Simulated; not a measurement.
## Where H_i (8-fold void) puts its levels in the gap of Al2O3 (R-3c)

Aim: at which Fermi levels does H_i (8-fold void) in Al2O3 (R-3c) change its charge? The model is a cell of 80 host atoms with 1 H put in.

Calculated with an electronic-structure code; place-levels on PBEsol runs: charge-transition levels and formation energies with image-charge correction and potential alignment at the atomic sites.

Experimental background.

“Multi-petahertz electron interference in Cr:Al2O3 solid-state material” (2018, pmc:5906618) quotes from earlier work for Al2O3, alpha (corundum) (high-purity reference sample): band gap (optical band gap of host from absorption) 8.7 eV [literature value quoted for a high-purity sample; optical absorption edge, temperature …].

Report form: the programs' logs are mostly left out.

## Step 1: The starting structure

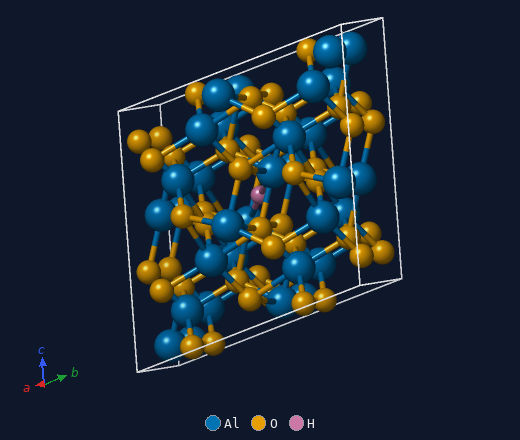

Start, viewed slightly off an axis; aluminium blue, oxygen orange, hydrogen pink. Bonds to atoms that aren't drawn are left out.

The cell holds 81 atoms: 32 Al, 48 O and 1 H. Its edges and angles: a = 10.280 Å, b = 10.280 Å, c = 10.280 Å, α = 55.3°, β = 55.3°, γ = 55.3°. It derives from Al2O3 (space group R-3c). Nearest the centre at fractional (0.495, 0.496, 0.009): H81 at 0.00 Å, Al63 at 1.93 Å, Al12 at 1.93 Å, O47 at 1.93 Å, O10 at 1.93 Å, O59 at 1.98 Å, O28 at 1.99 Å, O75 at 2.04 Å.

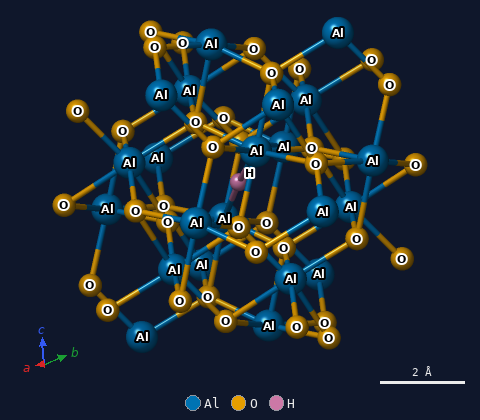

The atoms within 5 Å of the centre.

Known beforehand: the electronic dielectric constant, (3.30, 3.30, 3.26), and the static one, (9.72, 9.72, 11.81), computed on the host (DFPT, PBEsol).

The cell's shortest repeat is 9.5 Å.

## Step 2: What was run first

A transition level is the Fermi level at which two charge states cost the same, so each charge needs its own total energy, at its own relaxed structure.

Each atom starts 0.08 Å or so off its site in a random direction. Forces are taken at one point at (¼, ¼, ¼). The cell holds 1 electron more than the neutral one, with a uniform background that keeps it neutral on the whole.

One state's input; the others differ in charge, spin, start and seed, and in occupations where the table says so.

The input, qm1.relax/input.yaml:

```yaml
crystal:
  lattice:
    - [4.77386743, 2.75619364, 8.67653806]
    - [-4.77386743, 2.75619364, 8.67653806]
    - [0.0, -5.51238729, 8.67653806]
  atoms:
    - { symbol: Al, position: [0.32396044, 0.32396044, 0.32396044] }
    - { symbol: Al, position: [0.42603956, 0.42603956, 0.42603956] }
[... 3 atom lines left out ...]
    - { symbol: O, position: [0.47207012, 0.125, 0.27792988] }
[... 3 atom lines left out ...]
    - { symbol: O, position: [0.27792988, 0.47207012, 0.125] }
[... 1 atom line left out ...]
    - { symbol: Al, position: [0.42603956, 0.42603956, 0.92603956] }
[... 11 atom lines left out ...]
    - { symbol: Al, position: [0.17603956, 0.67603956, 0.17603956] }
    - { symbol: O, position: [0.22207012, 0.52792988, 0.375] }
[... 2 atom lines left out ...]
    - { symbol: O, position: [0.375, 0.72207012, 0.02792988] }
[... 2 atom lines left out ...]
    - { symbol: Al, position: [0.32396044, 0.82396044, 0.82396044] }
[... 4 atom lines left out ...]
    - { symbol: O, position: [0.47207012, 0.625, 0.77792988] }
[... 2 atom lines left out ...]
    - { symbol: O, position: [0.125, 0.77792988, 0.97207012] }
[... 4 atom lines left out ...]
    - { symbol: Al, position: [0.67603956, 0.17603956, 0.17603956] }
[... 2 atom lines left out ...]
    - { symbol: O, position: [0.52792988, 0.375, 0.22207012] }
    - { symbol: O, position: [0.875, 0.22207012, 0.02792988] }
[... 2 atom lines left out ...]
    - { symbol: Al, position: [0.82396044, 0.32396044, 0.82396044] }
[... 7 atom lines left out ...]
    - { symbol: O, position: [0.625, 0.27792988, 0.97207012] }
[... 3 atom lines left out ...]
    - { symbol: Al, position: [0.57396044, 0.57396044, 0.07396044] }
[... 10 atom lines left out ...]
    - { symbol: Al, position: [0.67603956, 0.67603956, 0.67603956] }
    - { symbol: O, position: [0.72207012, 0.52792988, 0.875] }
[... 1 atom line left out ...]
    - { symbol: O, position: [0.52792988, 0.875, 0.72207012] }
[... 3 atom lines left out ...]
    - { symbol: H, position: [0.494839, 0.495925, 0.009237] }
  host:
    repeats: [2, 2, 2]
    atoms:
      - { symbol: Al, position: [0.64792089, 0.64792089, 0.64792089] }
      - { symbol: Al, position: [0.85207911, 0.85207911, 0.85207911] }
      # ... 8 more atoms of the perfect host
total_charge: -1
basis:
  ecutwfc: 420
  xc_grid: 2
hamiltonian:
  xc: pbesol
kpoints:
  mp_grid: { grid: [1, 1, 1], shift: [0.25, 0.25, 0.25] }
scf:
  occupations: { method: fixed }
  max_iter: 60
output:
  forces: true
  charged_corrections:
    epsilon: [3.3, 3.3, 3.26]
    static_epsilon: [9.72, 9.72, 11.81]
    defect_position: [0.494839, 0.495925, 0.009237]
relax:
  f_tol: 0.01
  max_steps: 80
  random_displacement: { amplitude: 0.08, seed: 4057 }
checkpoint:
  write: "../qm1.relax.run"
  compress: false
  write_wavefunctions: true
  write_every: 100000
```

Command:

```sh
dft run input.yaml --threads 2 --pin off --max-ram 3768MiB --backend cpu --events-out ev --progress --plain --runs-dir out
```

The run of this state that the levels use, under PBEsol:

The input, qm1.point/input.yaml:

```yaml
crystal:
  checkpoint: "../qm1.relax.run"
  host: checkpoint
total_charge: -1
basis:
  ecutwfc: 420
  xc_grid: 2
hamiltonian:
  xc: pbesol
kpoints:
  mp_grid: { grid: [1, 1, 1], shift: [0.25, 0.25, 0.25] }
scf:
  occupations: { method: fixed }
  max_iter: 60
output:
  forces: true
  eigenvalues: true
  charged_corrections:
    epsilon: [3.3, 3.3, 3.26]
    static_epsilon: [9.72, 9.72, 11.81]
    defect_position: [0.494839, 0.495925, 0.009237]
  eigenstates: { localisation: true }
  populations: true
  band_densities: [{ bands: [v1, v1] }, { bands: [c1, c1] }]
  write_density: true
  write_potential: true
  volumetric_format: npy
checkpoint:
  read: "../qm1.relax.run"
  write: "../qm1.point.run"
  compress: false
  write_wavefunctions: false
  write_every: 100000
```

Relaxations under PBEsol at one point at (¼, ¼, ¼); times on 2 threads of Arm Neoverse V2, shared host:

| charge | moment (μB) | occupations | outcome | steps | largest displacement against the far atoms (Å) | time |
| --- | --- | --- | --- | --- | --- | --- |
| −1 | 0 | fixed | converged | 6 | 0.25 | 83 s |
| 0 | 1 | fixed | converged | 6 | 0.08 | 2.5 min |
| +1 | 0 | fixed | converged | 12 | 0.94 | 2.4 min |

Single points under PBEsol at one point at (¼, ¼, ¼); times on 2 threads of Arm Neoverse V2, shared host:

| charge | moment (μB) | occupations | outcome | time |
| --- | --- | --- | --- | --- |
| −1 | 0 | fixed | converged | 17 s |
| 0 | 1 | fixed | converged | 43 s |
| +1 | 0 | fixed | converged | 16 s |

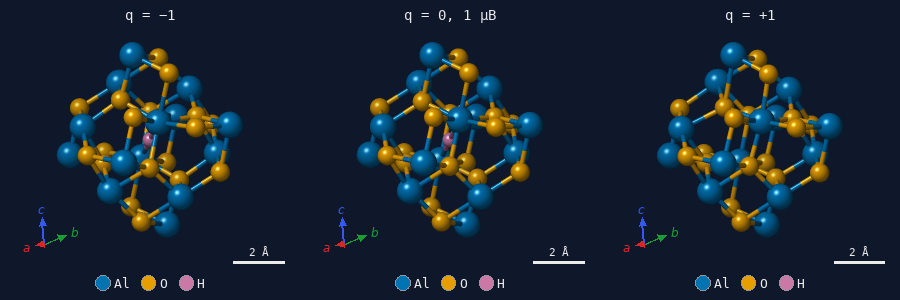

The structures near the centre after relaxation with PBEsol, by charge. H lies hidden behind other atoms in this view.

Distances (Å) from H81 to the nearest atoms after relaxation with PBEsol:

| charge | moment (μB) | 1. | 2. | 3. | 4. | 5. | 6. |
| --- | --- | --- | --- | --- | --- | --- | --- |
| −1 | 0 | Al 1.67 | Al 1.67 | O 2.13 | O 2.13 | O 2.13 | O 2.13 |
| 0 | 1 | Al 1.92 | Al 1.92 | O 2.04 | O 2.04 | O 2.04 | O 2.04 |
| +1 | 0 | O 1.02 | O 1.67 | Al 2.02 | Al 2.12 | O 2.17 | O 2.28 |

## Step 3: place-levels, PBEsol

A charged cell interacts with its images and the background, and its potential has another zero than the host's. place-levels removes the first by a point-charge model, screened by the static dielectric constant since the ions have relaxed around the charge, and the second by comparing potentials at atoms far from the defect.

The host is a run of the defect-free crystal in the same cutoffs, grids and k-points, so that basis and sampling errors cancel in part in the differences. The host is run in a cell of 10 atoms on a matching mesh. Its band edges are searched through the zone by a band path, so the gap is smaller than, or equal to, that on the mesh. Chemical potentials are energies per atom of H (H2 molecule), run with the same functional and cutoff.

The input, levels.point.yaml:

```yaml
host:
  run: host.point.run
states: [qm1.point.run, q0_M1.point.run, qp1.point.run]
geometry_from:
  qm1.point.run: qm1.relax.run
  q0_M1.point.run: q0_M1.relax.run
  qp1.point.run: qp1.relax.run
  host.point.run: host.relax.run
chemical_potentials:
  H:
    energy: -15.609288
    dataset: "<sha256 of the dataset>"
```

Command:

```sh
dft place-levels levels.point.yaml -- --threads 2 --pin off --max-ram 3768MiB
```

Wall time 0.17 s (2 threads of Arm Neoverse V2, shared host).

Levels between the charges placed, in eV above the valence top:

|  | gap (eV) | (+1/0) | (0/−1) |
| --- | --- | --- | --- |
| PBEsol | 6.03 | 4.79 | 3.73 |

Corrections by state:

| charge | moment (μB) | image terms and alignment (eV) | band filling (eV) | ε used | over the lowest of its charge, as the program ranks them, band filling apart (eV) |
| --- | --- | --- | --- | --- | --- |
| +1 | 0.0 | 0.237 | - | principal values (9.72, 9.72, 11.81) | 0.000 |
| 0 | 1.0 | 0.000 | - | - | 0.000 |
| −1 | 0.0 | 0.149 | - | principal values (9.72, 9.72, 11.81) | 0.000 |

From the program's caveats on the states, each cut to its opening words:

- charge +1, −1: how wide its charge is, is not read beside other atoms or cores, and a band state would take no correction
- charge +1: its displacements don't fall off away from the defect: farther atoms stand 0.019 Å off the host's places
- charge 0 (1 μB): flagged: stability check not made

The host's formation energy from the elements is -3.094 eV per atom; it sets how far the chemical potentials can move.

Limit set by the element alone; other compounds of these elements are not counted. Chemical potentials from the elements' reference states: Al 0.00 eV, O -5.16 eV, H 0.00 eV. Formation energy by charge state (Al-rich; gap 6.03 eV):

| charge | at valence top (eV) | at conduction bottom (eV) | correction included (eV) |
| --- | --- | --- | --- |
| +1 | -1.41 | 4.61 | 0.24 |
| 0 | 3.38 | 3.38 | 0.00 |
| −1 | 7.11 | 1.08 | 0.15 |

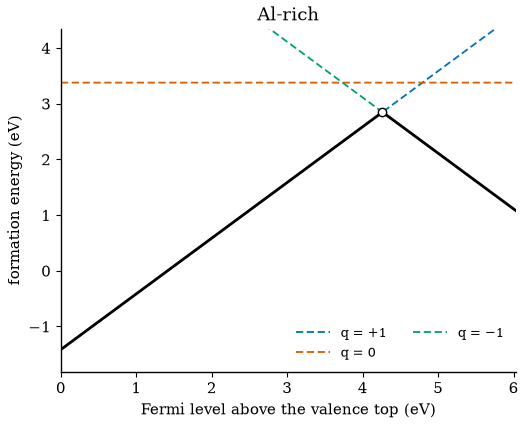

Formation energy against Fermi level; the thick line follows the lowest charge state and circles mark the transition levels.

Limit set by the element alone; other compounds of these elements are not counted. Chemical potentials from the elements' reference states: O 0.00 eV, Al -7.73 eV, H 0.00 eV. Formation energy by charge state (O-rich; gap 6.03 eV):

| charge | at valence top (eV) | at conduction bottom (eV) | correction included (eV) |
| --- | --- | --- | --- |
| +1 | -1.41 | 4.61 | 0.24 |
| 0 | 3.38 | 3.38 | 0.00 |
| −1 | 7.11 | 1.08 | 0.15 |

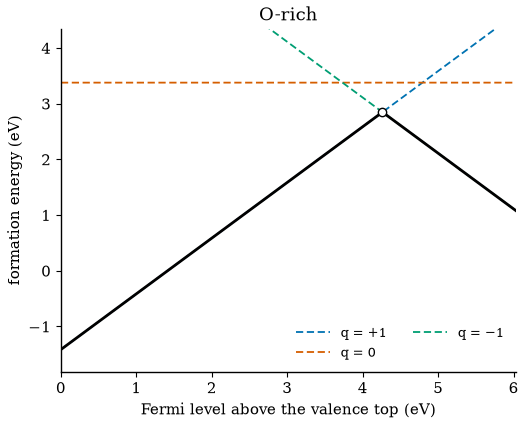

Formation energy against Fermi level; the thick line follows the lowest charge state and circles mark the transition levels.

Charge transition levels, in eV, zero at the valence-band top of the host:

|  | conduction bottom | valence top |
| --- | --- | --- |
| H_i (8-fold void) | 6.03 | 0.00 |

|  | level | energy (eV) |
| --- | --- | --- |
| H_i (8-fold void) | (+1/−1) | 4.26 |

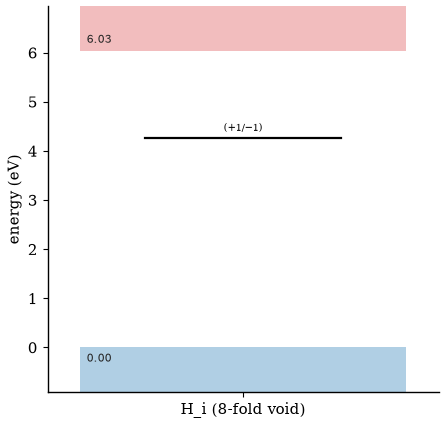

Charge transition levels. Shaded: valence and conduction bands.

## Step 4: What a wrong or other choice does

The levels are placed again with one choice changed, to see how much they rest on it.

levels.try0.yaml is levels.point.yaml with these lines changed:

```diff
+epsilon: 500.0
+static_epsilon: 500.0
```

Command:

```sh
dft place-levels levels.try0.yaml -- --threads 2 --pin off --max-ram 3768MiB
```

The job ended after 0.17 s (2 threads of Arm Neoverse V2, shared host).

The change: a very large dielectric constant, which removes the point-charge term and changes the alignment.

Levels in eV above the valence top; the changed ones are not the defect's:

|  | gap (eV) | (+1/0) | (0/−1) |
| --- | --- | --- | --- |
| changed | 6.03 | 4.94 | 3.59 |
| as set up | 6.03 | 4.79 | 3.73 |

The largest shift is 0.15 eV.

## Step 5: Outcome

| Item | Value |
| --- | --- |
| gap of the host | 6.03 eV (PBEsol) |
| level (plus 1/0) | 4.79 eV above the valence top, not a change between lowest states |
| level (0/minus 1) | 3.73 eV above the valence top, not a change between lowest states |
| level (plus 1/minus 1) | 4.26 eV above the valence top |
| lowest of the charges placed, just above the valence top (0.02 eV) | +1 |
| lowest of the charges placed, just below the conduction bottom (0.02 eV) | −1 |
| lowest formation energy at mid-gap of the charges run, Al-rich | 1.60 eV |
| lowest formation energy at mid-gap of the charges run, O-rich | 1.60 eV |

Of the charges placed (−1, 0 and +1), the lowest changes at 4.26 eV (+1/−1) above the valence top, in a gap of 6.03 eV. (+1/−1) passes over charge 0, which lies 0.53 eV above the two there; a lower structure or spin state of it, if missed, would change that. Charges above +1 and below −1 were not placed, so these runs say nothing of levels that involve them. States placed: +1 at 0 μB; 0 at 1 μB; −1 at 0 μB. Other spin states or structures, where not listed, weren't placed. At charge +1 the atom put in ends up to 0.9 Å from its starting place, so the name tells the start alone and the levels can join different sites. H is taken at its element; compounds, which aren't counted here, bound the chemical potentials and would shift these formation energies. Keep in mind: one k-point off the zone centre stands for the whole zone; PBEsol makes the gap too small and tends to spread out bound carriers; where a gas molecule sets a chemical potential or the host's formation energy, its binding is uncorrected.

Calculation against experiment:

| quantity | measured | PBEsol |
| --- | --- | --- |
| band gap (least gap of the host; the measured gap is an optical one, which needn't be the least gap) (eV) | 8.7 | 6.03 (-2.67 eV) |

Measured values from pmc:5906618 (2018).

How well it matches: The band gap is off by -2.67 eV: a clear miss. Local and semilocal functionals usually give gaps below the measured ones. An optical gap can lie under the band gap by the exciton's binding. Zero-point and thermal motion shift the measured gap.

[Logs are printed without paths, hosts, clocks, repeated set-up lines and the standing remarks that a program may print on its own settings, such as how far it seeks lower states.]

[Hosts, paths, dates, database ids (printed as entryN), source tags and the programs' standing remarks are cut or masked in the printed files.]

[Where a table of states has a column of steps, it counts the stored structures, which are thinned; the runs took as many ionic steps or more.]

[A defect's name tells the site on which it was built; relaxed atoms can leave that site.]

[For some hosts the program warned that the k-mesh of the response run may be too coarse for force constants and the static dielectric constant; such warnings are not shown here.]
